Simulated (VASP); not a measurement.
# FeGe: magnetic orders, part 3 of 3

Aim: compare collinear orders of FeGe. The start is a cell from a database of measured crystal structures.

VASP 6.6.1, plane waves and PAW; the level of theory is named at each step.

So far, largest spin moment in the PAW sphere (μB): step 2 (magnetic order, start order fm, signs ++++, LDA, DFT+U, from parallel moments) 1.89; step 3 (magnetic order, start order AFM 1, signs ++--) 1.92; step 4 (magnetic order, start order ferri 2, signs +++-) 1.96.

The database entry behind the starting cell differs from later determinations by our own check (about 0.2 % short), so it need not match the best structure at ambient conditions.

## Step 5: Comparing the runs

Times are for 1 MPI rank of AMD EPYC 9R14 (Zen 4), shared host. The series side by side:

| no. | start order | energy at zero smearing less the lowest (eV) | moment of the cell, from the last line of the log (μB) | time | memory (GiB) |
| --- | --- | --- | --- | --- | --- |
| 1 | fm | 0.05966 | 6.76 | 58 s | 0.14 |
| 2 | afm 1 | 0.07599 | 0 | 2.2 min | 0.21 |
| 3 | ferri 2 | 0 | 3.67 | 77 s | 0.15 |

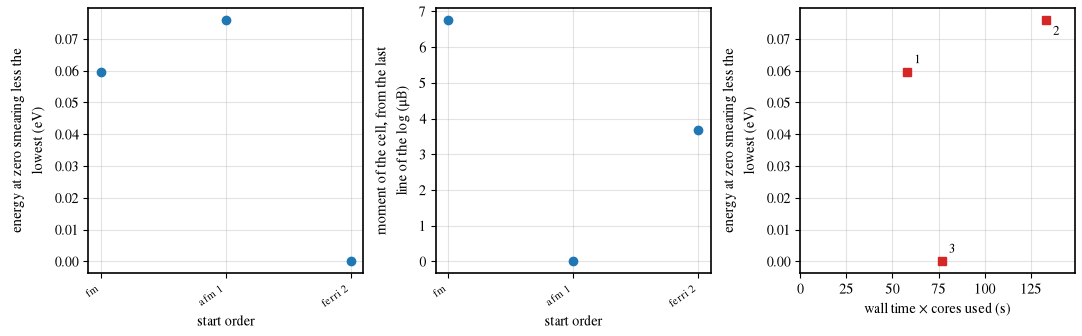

The series as plots; the last panel sets the first result against cost, with the runs numbered as in the table.

## Step 6: No spin polarisation

This step: LDA, DFT+U (Fe d 2 eV), no spin polarisation; plane waves and PAW (Ge_d, Fe) (VASP 6.6.1).

A run without spin shows what magnetism as such gains.

The input, INCAR:

```
SYSTEM = FeGe
PREC = Normal
ENCUT = 380
EDIFF = 1E-06
NELM = 150
ISMEAR = 0
SIGMA = 0.05
LREAL = .FALSE.
ALGO = Normal
GGA = CA
NBANDS = 54
LDAU = .TRUE.
LDAUTYPE = 2
LDAUL = -1 2
LDAUU = 0 2
LDAUJ = 0 0
LDAUPRINT = 1
LASPH = .TRUE.
LMAXMIX = 4
LORBIT = 11
LWAVE = .FALSE.
LCHARG = .FALSE.
AMIX = 0.2
BMIX = 1E-04
AMIX_MAG = 0.8
BMIX_MAG = 1E-04
```

The input, POSCAR:

```
FeGe
1.0
    4.6890000000      0.0000000000      0.0000000000
    0.0000000000      4.6890000000      0.0000000000
    0.0000000000      0.0000000000      4.6890000000
Ge Fe
4 4
Direct
    0.1580000000      0.3420000000      0.6580000000
    0.3420000000      0.6580000000      0.1580000000
    0.6580000000      0.1580000000      0.3420000000
    0.8420000000      0.8420000000      0.8420000000
    0.8650000000      0.6350000000      0.3650000000
    0.6350000000      0.3650000000      0.8650000000
    0.3650000000      0.8650000000      0.6350000000
    0.1350000000      0.1350000000      0.1350000000
```

The input, KPOINTS:

```
Automatic mesh
0
Gamma
4 4 4
0 0 0
```

PAW data sets: Ge_d and Fe (LDA family, release 64).

Launch:

```console
> mpirun -np 1 vasp_std
```

The program printed:

```text
[... set-up lines as in an earlier step ...]
 entering main loop
       N       E                     dE             d eps       ncg     rms          rms(c)
DAV:   1     0.876831193186E+03    0.87683E+03   -0.30593E+04  1340   0.362E+03
DAV:   2     0.129401210810E+03   -0.74743E+03   -0.72299E+03  1188   0.839E+02
DAV:   3    -0.416420798096E+02   -0.17104E+03   -0.16253E+03  1188   0.257E+02
DAV:   4    -0.551655907230E+02   -0.13524E+02   -0.13267E+02  1506   0.816E+01
DAV:   5    -0.555272484234E+02   -0.36166E+00   -0.36038E+00  1428   0.157E+01    0.235E+01
DAV:   6    -0.516236778573E+02    0.39036E+01   -0.30939E+01  1600   0.448E+01    0.806E+00
DAV:   7    -0.508142482501E+02    0.80943E+00   -0.38790E+00  1568   0.183E+01    0.657E+00
DAV:   8    -0.505668351386E+02    0.24741E+00   -0.15644E+00  1526   0.981E+00    0.174E+00
DAV:   9    -0.505913059947E+02   -0.24471E-01   -0.18853E-01  1310   0.369E+00    0.119E+00
DAV:  10    -0.505922440420E+02   -0.93805E-03   -0.64189E-02  1322   0.277E+00    0.649E-01
DAV:  11    -0.506004739761E+02   -0.82299E-02   -0.20578E-02  1392   0.104E+00    0.236E-01
DAV:  12    -0.506005979857E+02   -0.12401E-03   -0.63279E-03  1352   0.891E-01    0.143E-01
DAV:  13    -0.506008850976E+02   -0.28711E-03   -0.15507E-03  1310   0.355E-01    0.429E-02
DAV:  14    -0.506008679561E+02    0.17142E-04   -0.14067E-04  1302   0.113E-01    0.227E-02
DAV:  15    -0.506008741396E+02   -0.61836E-05   -0.36224E-05  1416   0.576E-02    0.770E-03
DAV:  16    -0.506008744686E+02   -0.32901E-06   -0.44477E-06  1026   0.232E-02
   1 F= -.50600874E+02 E0= -.50600789E+02  d E =-.171871E-03
```

It took 24 s on 1 MPI rank of AMD EPYC 9R14 (Zen 4), shared host; peak memory 0.11 GiB.

OUTCAR, selected parts (step 6):

```text
   k-points           NKPTS =     11   k-points in BZ     NKDIM =     11   number of bands    NBANDS=     54

   NELECT =      88.0000    total number of electrons

atom =   5  type =  2  l = 2

 onsite density matrix

spin component  1

  0.6311  0.0612 -0.0825 -0.0612  0.0121
  0.0612  0.6311  0.0308 -0.0612 -0.0775
 -0.0825  0.0308  0.6951 -0.0517 -0.0000
 -0.0612 -0.0612 -0.0517  0.6311 -0.0654
  0.0121 -0.0775 -0.0000 -0.0654  0.6951

spin component  2

 occupancies and eigenvectors

  o =  0.5127  v =  0.7054 -0.2665  0.4887  0.4389 -0.0026  0.0000  0.0000  0.0000  0.0000  0.0000      0.0000  0.0000  0.0000  0.0000  0.0000  0.0000  0.0000  0.0000  0.0000  0.0000
  o =  0.5127  v =  0.0000  0.0000  0.0000  0.0000  0.0000  0.7054 -0.2665  0.4887  0.4389 -0.0026      0.0000  0.0000  0.0000  0.0000  0.0000  0.0000  0.0000  0.0000  0.0000  0.0000
  o =  0.5127  v =  0.0996 -0.6606 -0.0026 -0.5611 -0.4887  0.0000  0.0000  0.0000  0.0000  0.0000      0.0000  0.0000  0.0000  0.0000  0.0000  0.0000  0.0000  0.0000  0.0000  0.0000
  o =  0.5127  v =  0.0000  0.0000  0.0000  0.0000  0.0000  0.0996 -0.6606 -0.0026 -0.5611 -0.4887      0.0000  0.0000  0.0000  0.0000  0.0000  0.0000  0.0000  0.0000  0.0000  0.0000
  o =  0.7523  v = -0.3990  0.1995  0.8632 -0.1995 -0.1266  0.0000  0.0000  0.0000  0.0000  0.0000      0.0000  0.0000  0.0000  0.0000  0.0000  0.0000  0.0000  0.0000  0.0000  0.0000
  o =  0.7523  v =  0.0000  0.0000  0.0000  0.0000  0.0000 -0.3990  0.1995  0.8632 -0.1995 -0.1266      0.0000  0.0000  0.0000  0.0000  0.0000  0.0000  0.0000  0.0000  0.0000  0.0000
  o =  0.7523  v =  0.0000 -0.3455  0.1266 -0.3455  0.8632  0.0000  0.0000  0.0000  0.0000  0.0000      0.0000  0.0000  0.0000  0.0000  0.0000  0.0000  0.0000  0.0000  0.0000  0.0000
  o =  0.7523  v =  0.0000  0.0000  0.0000  0.0000  0.0000  0.0000 -0.3455  0.1266 -0.3455  0.8632      0.0000  0.0000  0.0000  0.0000  0.0000  0.0000  0.0000  0.0000  0.0000  0.0000
  o =  0.7535  v =  0.5774  0.5774  0.0000 -0.5774  0.0000  0.0000  0.0000  0.0000  0.0000  0.0000      0.0000  0.0000  0.0000  0.0000  0.0000  0.0000  0.0000  0.0000  0.0000  0.0000
  o =  0.7535  v =  0.0000  0.0000  0.0000  0.0000  0.0000  0.5774  0.5774  0.0000 -0.5774  0.0000      0.0000  0.0000  0.0000  0.0000  0.0000  0.0000  0.0000  0.0000  0.0000  0.0000

atom =   6  type =  2  l = 2

 onsite density matrix

spin component  1

  0.6311 -0.0612 -0.0825  0.0612  0.0121
 -0.0612  0.6311 -0.0308 -0.0612  0.0775
 -0.0825 -0.0308  0.6951  0.0517  0.0000
  0.0612 -0.0612  0.0517  0.6311  0.0654
  0.0121  0.0775  0.0000  0.0654  0.6951

spin component  2

 occupancies and eigenvectors

  o =  0.5127  v = -0.4280  0.2792 -0.3471  0.7072 -0.3439  0.0000  0.0000  0.0000  0.0000  0.0000      0.0000  0.0000  0.0000  0.0000  0.0000  0.0000  0.0000  0.0000  0.0000  0.0000
  o =  0.5127  v =  0.0000  0.0000  0.0000  0.0000  0.0000 -0.4280  0.2792 -0.3471  0.7072 -0.3439      0.0000  0.0000  0.0000  0.0000  0.0000  0.0000  0.0000  0.0000  0.0000  0.0000
  o =  0.5127  v =  0.0000  0.0000  0.0000  0.0000  0.0000  0.5695  0.6554  0.3439  0.0859 -0.3471      0.0000  0.0000  0.0000  0.0000  0.0000  0.0000  0.0000  0.0000  0.0000  0.0000
  o =  0.5127  v =  0.5695  0.6554  0.3439  0.0859 -0.3471  0.0000  0.0000  0.0000  0.0000  0.0000      0.0000  0.0000  0.0000  0.0000  0.0000  0.0000  0.0000  0.0000  0.0000  0.0000
  o =  0.7523  v = -0.3943 -0.1446  0.8724  0.2498  0.0064  0.0000  0.0000  0.0000  0.0000  0.0000      0.0000  0.0000  0.0000  0.0000  0.0000  0.0000  0.0000  0.0000  0.0000  0.0000
  o =  0.7523  v =  0.0000  0.0000  0.0000  0.0000  0.0000 -0.3943 -0.1446  0.8724  0.2498  0.0064      0.0000  0.0000  0.0000  0.0000  0.0000  0.0000  0.0000  0.0000  0.0000  0.0000
  o =  0.7523  v =  0.0608  0.3719 -0.0064  0.3111  0.8724  0.0000  0.0000  0.0000  0.0000  0.0000      0.0000  0.0000  0.0000  0.0000  0.0000  0.0000  0.0000  0.0000  0.0000  0.0000
[...]
o =  0.7535  v =  0.0000  0.0000  0.0000  0.0000  0.0000 -0.5774  0.5774 -0.0000  0.5774 -0.0000      0.0000  0.0000  0.0000  0.0000  0.0000  0.0000  0.0000  0.0000  0.0000  0.0000

atom =   8  type =  2  l = 2

 onsite density matrix

spin component  1

  0.6311  0.0612  0.0825  0.0612 -0.0121
  0.0612  0.6311 -0.0308  0.0612  0.0775
  0.0825 -0.0308  0.6951 -0.0517 -0.0000
  0.0612  0.0612 -0.0517  0.6311 -0.0654
 -0.0121  0.0775 -0.0000 -0.0654  0.6951

spin component  2

 occupancies and eigenvectors

  o =  0.5127  v =  0.7104 -0.3098 -0.4874 -0.4006  0.0351  0.0000  0.0000  0.0000  0.0000  0.0000      0.0000  0.0000  0.0000  0.0000  0.0000  0.0000  0.0000  0.0000  0.0000  0.0000
  o =  0.5127  v =  0.0524 -0.6415  0.0351  0.5890  0.4874  0.0000  0.0000  0.0000  0.0000  0.0000      0.0000  0.0000  0.0000  0.0000  0.0000  0.0000  0.0000  0.0000  0.0000  0.0000
  o =  0.5127  v =  0.0000  0.0000  0.0000  0.0000  0.0000  0.7104 -0.3098 -0.4874 -0.4006  0.0351      0.0000  0.0000  0.0000  0.0000  0.0000  0.0000  0.0000  0.0000  0.0000  0.0000
  o =  0.5127  v =  0.0000  0.0000  0.0000  0.0000  0.0000  0.0524 -0.6415  0.0351  0.5890  0.4874      0.0000  0.0000  0.0000  0.0000  0.0000  0.0000  0.0000  0.0000  0.0000  0.0000
  o =  0.7523  v =  0.3729 -0.0635  0.8518 -0.3094  0.1889  0.0000  0.0000  0.0000  0.0000  0.0000      0.0000  0.0000  0.0000  0.0000  0.0000  0.0000  0.0000  0.0000  0.0000  0.0000
  o =  0.7523  v =  0.0000  0.0000  0.0000  0.0000  0.0000  0.3729 -0.0635  0.8518 -0.3094  0.1889      0.0000  0.0000  0.0000  0.0000  0.0000  0.0000  0.0000  0.0000  0.0000  0.0000
  o =  0.7523  v = -0.1420  0.3939 -0.1889 -0.2519  0.8518  0.0000  0.0000  0.0000  0.0000  0.0000      0.0000  0.0000  0.0000  0.0000  0.0000  0.0000  0.0000  0.0000  0.0000  0.0000
  o =  0.7523  v =  0.0000  0.0000  0.0000  0.0000  0.0000 -0.1420  0.3939 -0.1889 -0.2519  0.8518      0.0000  0.0000  0.0000  0.0000  0.0000  0.0000  0.0000  0.0000  0.0000  0.0000
  o =  0.7535  v =  0.0000  0.0000  0.0000  0.0000  0.0000  0.5774  0.5774  0.0000  0.5774 -0.0000      0.0000  0.0000  0.0000  0.0000  0.0000  0.0000  0.0000  0.0000  0.0000  0.0000
  o =  0.7535  v =  0.5774  0.5774  0.0000  0.5774 -0.0000  0.0000  0.0000  0.0000  0.0000  0.0000      0.0000  0.0000  0.0000  0.0000  0.0000  0.0000  0.0000  0.0000  0.0000  0.0000

 E-fermi :   7.5748

 k-point     1 :       0.0000    0.0000    0.0000
  band No.  band energies     occupation
    ...
     40       7.1818      2.00000
     41       7.1818      2.00000
     42       7.1818      2.00000
     43       7.2996      2.00000
     44       7.2996      2.00000
     45       7.9562      0.00000
     46       7.9562      0.00000
     47       7.9562      0.00000
     48       9.5150      0.00000
     49       9.5150      0.00000
    ...

 k-point     2 :       0.2500    0.0000    0.0000
  band No.  band energies     occupation
    ...
     40       6.8034      2.00000
     41       6.9663      2.00000
     42       7.2038      2.00000
     43       7.3101      2.00000
     44       7.4816      1.99165
     45       7.7381      0.00000
     46       7.8691      0.00000
     47       8.6839      0.00000
     48       8.9472      0.00000
     49       9.2486      0.00000
    ...

  Total      -12.8089605    -12.8089605    -12.8089605      0.0000000     -0.0000000      0.0000000
  in kB     -199.0598946   -199.0598946   -199.0598946      0.0000000     -0.0000000      0.0000000
  external PRESSURE =    -199.0598946 kB  Pullay stress =       0.0000000 kB

 POSITION                                       TOTAL-FORCE (eV/Angst)
 -----------------------------------------------------------------------------------
      0.74086      1.60364      3.08536         0.298826     -0.298826      0.298826
      1.60364      3.08536      0.74086        -0.298826      0.298826      0.298826
      3.08536      0.74086      1.60364         0.298826      0.298826     -0.298826
      3.94814      3.94814      3.94814        -0.298826     -0.298826     -0.298826
      4.05599      2.97751      1.71149         0.211742     -0.211742      0.211742
      2.97751      1.71149      4.05599        -0.211742      0.211742      0.211742
      1.71149      4.05599      2.97751         0.211742      0.211742     -0.211742
      0.63301      0.63301      0.63301        -0.211742     -0.211742     -0.211742
 -----------------------------------------------------------------------------------
    total drift:                                0.000001      0.000001     -0.000000

  FREE ENERGIE OF THE ION-ELECTRON SYSTEM (eV)
  ---------------------------------------------------
  free  energy   TOTEN  =       -50.6008744686 eV

  energy  without entropy=      -50.6007025979  energy(sigma->0) =      -50.60078853

[... 8 parts as in an earlier step ...]

[... 7 further parts left out ...]
```

This run has no spin polarisation, although Fe can carry a moment. The gap is read on the k-mesh alone, so it is an upper bound where the band edges lie off the mesh.

A gap read on the k-mesh alone can miss the band edges.

This step gave:

```yaml
electronic_cycles: 16
free_energy_toten: -50.6009 eV
energy_at_zero_smearing: -50.6008 eV
fermi_energy: 7.575 eV
metallic: no
gap_on_the_k_mesh: 0.1959 eV
least_direct_gap_on_the_k_mesh: 0.2565 eV
```

Force by atom:

| atom | x (eV/Å) | y (eV/Å) | z (eV/Å) | size |
| --- | --- | --- | --- | --- |
| Ge1 | 0.299 | -0.299 | 0.299 | 0.518 |
| Ge2 | -0.299 | 0.299 | 0.299 | 0.518 |
| Ge3 | 0.299 | 0.299 | -0.299 | 0.518 |
| Ge4 | -0.299 | -0.299 | -0.299 | 0.518 |
| Fe5 | 0.212 | -0.212 | 0.212 | 0.367 |
| Fe6 | -0.212 | 0.212 | 0.212 | 0.367 |
| Fe7 | 0.212 | 0.212 | -0.212 | 0.367 |
| Fe8 | -0.212 | -0.212 | -0.212 | 0.367 |

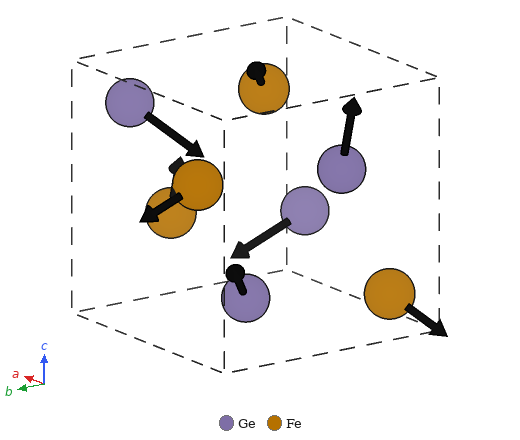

Force as arrows, the longest 0.518 eV/Å.

Energy at zero smearing: -50.60079 eV.

## Step 7: Summary

This step: collinear magnetic orders, LDA, DFT+U (Fe d 2 eV); plane waves and PAW (VASP 6.6.1).

No new run; the numbers come from the runs before.

This step gave:

```yaml
mean_moment_in_the_lowest_run: 1.917 μB
nearest_neighbour_exchange: -0.3620 meV
```

Orders, by row:

| order | signs | energy above the lowest (meV/magnetic atom) | total moment (μB) | mean moment on carriers (μB) | gap on the mesh (eV) | signs at the end, of the atoms given a moment |
| --- | --- | --- | --- | --- | --- | --- |
| fm | ++++ | 14.91 | 6.763 | 1.886 | 0 | ++++ |
| afm 1 | ++-- | 19 | 0 | 1.921 | 0 | ++-- |
| ferri 2 | +++- | 0 | 3.67 | 1.917 | 0 | +++- |
| nm |  | 162.6 | 0 | 0 | 0.1959 | - |

E = E0 - sum over pairs, each once, of J e_i.e_j with unit vectors; J > 0 favours parallel moments; fitted to the orders that kept their signs. Exchange, by row:

| pair | distance in the start cell (Å) | J (meV) |
| --- | --- | --- |
| Fe-Fe | 2.87 | -0.362 |

## Step 8: Magnetic order, bad settings

This step: LDA, DFT+U (Fe d 2 eV), spin-polarised, from parallel moments; plane waves and PAW (Ge_d, Fe) (VASP 6.6.1).

As a lesson, the run is repeated with a fault in its input.

The input, INCAR:

```
SYSTEM = FeGe
PREC = Normal
ENCUT = 380
EDIFF = 1E-05
NELM = 92
ISMEAR = 0
SIGMA = 0.05
LREAL = .FALSE.
ALGO = Fast
GGA = CA
NBANDS = 65
ISPIN = 2
MAGMOM = 1.0 1.0 1.0 1.0 1.0 1.0 1.0
LDAU = .TRUE.
LDAUTYPE = 2
LDAUL = -1 2
LDAUU = 0 2
LDAUJ = 0 0
LDAUPRINT = 1
LASPH = .TRUE.
LMAXMIX = 4
LORBIT = 11
LWAVE = .FALSE.
LCHARG = .FALSE.
```

POSCAR is that of step 6.

KPOINTS is that of step 6.

Launch:

```console
> mpirun -np 1 vasp_std
```

The program printed:

```text
running    1 mpi-ranks, on    1 nodes
[...]
-----------------------------------------------------------------------------
|                                                                             |
|     EEEEEEE  RRRRRR   RRRRRR   OOOOOOO  RRRRRR      ###     ###     ###     |
|     E        R     R  R     R  O     O  R     R     ###     ###     ###     |
|     E        R     R  R     R  O     O  R     R     ###     ###     ###     |
|     EEEEE    RRRRRR   RRRRRR   O     O  RRRRRR       #       #       #      |
|     E        R   R    R   R    O     O  R   R                               |
|     E        R    R   R    R   O     O  R    R      ###     ###     ###     |
|     EEEEEEE  R     R  R     R  OOOOOOO  R     R     ###     ###     ###     |
|                                                                             |
|     ERROR: You have set 7 value(s) for MAGMOM; however for                  |
|     spin-polarized calculations (ISPIN=2), MAGMOM has to be a list of       |
|     NIONS values. NIONS=8 in your calculation.                              |
|                                                                             |
|       ---->  I REFUSE TO CONTINUE WITH THIS SICK JOB ... BYE!!! <----       |
|                                                                             |
 -----------------------------------------------------------------------------

1
```

It took 1 s on 1 MPI rank.

VASP stopped before it finished a first electronic cycle.

VASP's message: “ERROR: You have set 7 value(s) for MAGMOM; however for spin-polarized calculations (ISPIN=2), MAGMOM has to be a list of”. No number of this run is used.

The fault in the input: wrong count of starting moments (MAGMOM = "1.0 1.0 1.0 1.0 1.0 1.0 1.0"). MAGMOM needs one number an atom.

## Step 9: Summary of results

| Property | Result |
| --- | --- |
| mean moment in the lowest run | 1.92 μB |
| nearest-neighbour exchange | -0.362 meV |

The lowest run started as ferri 2 and holds 1.92 μB on average over the atoms that were given a moment; the next state, from fm, lies 14.9 meV a magnetic atom higher. It ends with the signs +++- and a net moment of 3.67 μB a cell: opposed moments that don't cancel. The cell was not relaxed for each state; their pressures run from -9.5 to -8.7 GPa, which can move the order. The fit leaves 8.14 meV a magnetic atom unexplained; farther shells are lumped into these constants. On this k mesh the moments and energy differences of a metal are not converged, and no denser mesh was tried, so the order found is tentative. Only these collinear orders were tried, and their comparison leaves spin-orbit coupling out.

[Lines on the potential files, build, host, timing and source positions are cut from VASP's logs without a mark.]

[Logs are printed without paths, hosts, clocks, repeated set-up lines and the standing remarks that a program may print on its own settings, such as how far it seeks lower states.]

[Hosts, paths, dates, database ids (printed as entryN), source tags and the programs' standing remarks are cut or masked in the printed files.]

[Runs that stopped without an error message from VASP are left out.]

[In band tables of VASP the shares of atoms and orbitals are scaled to a sum of 1 inside the atoms' spheres.]
